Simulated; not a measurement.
# How Mo expands on heating

Mo, cubic, space group Im3̄m (No. 229); a = 3.130 Å. Computed with PBEsol phonons from the program in the quasi-harmonic approximation.

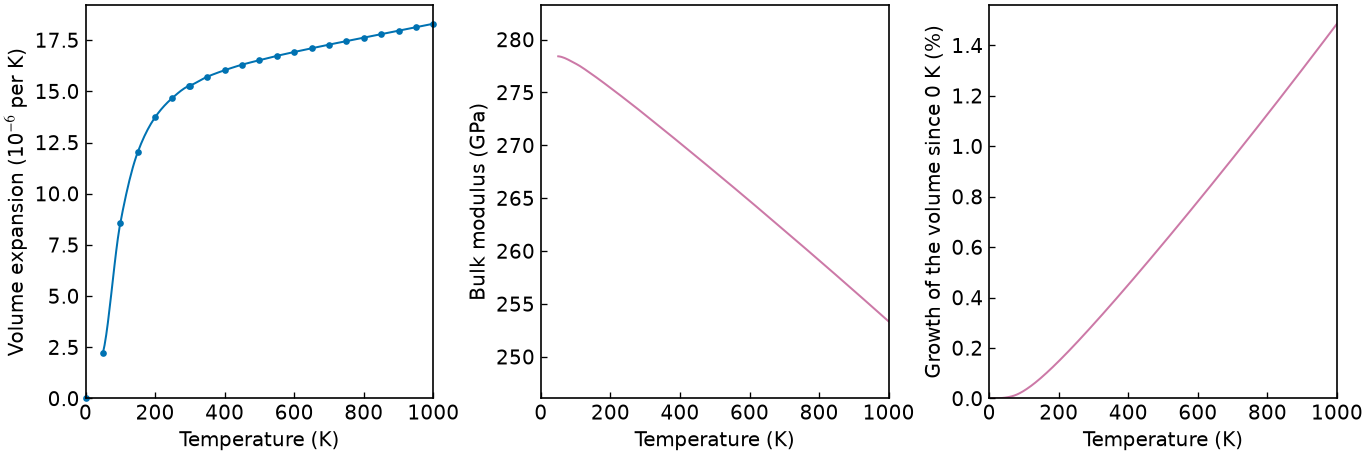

At 300 K the volume grows by 15.3 × 10⁻⁶ per kelvin, which is 5.1 × 10⁻⁶ for a length. The bulk modulus falls from 278 GPa near 0 K to 253 GPa at 1000 K. From 0 to 1000 K the volume grows by 1.49 % in all. The quasi-harmonic approximation behind this lets the phonons depend on the volume and on nothing else, which fails near melting.

The run (DFPT phonons and thermal expansion, PBEsol, Mo, 1 atom, k-mesh 20×20×20, cutoff 487.2 eV, q-mesh 4×4×4) took 7.4 min on 8 threads of Arm Neoverse V1, shared host.
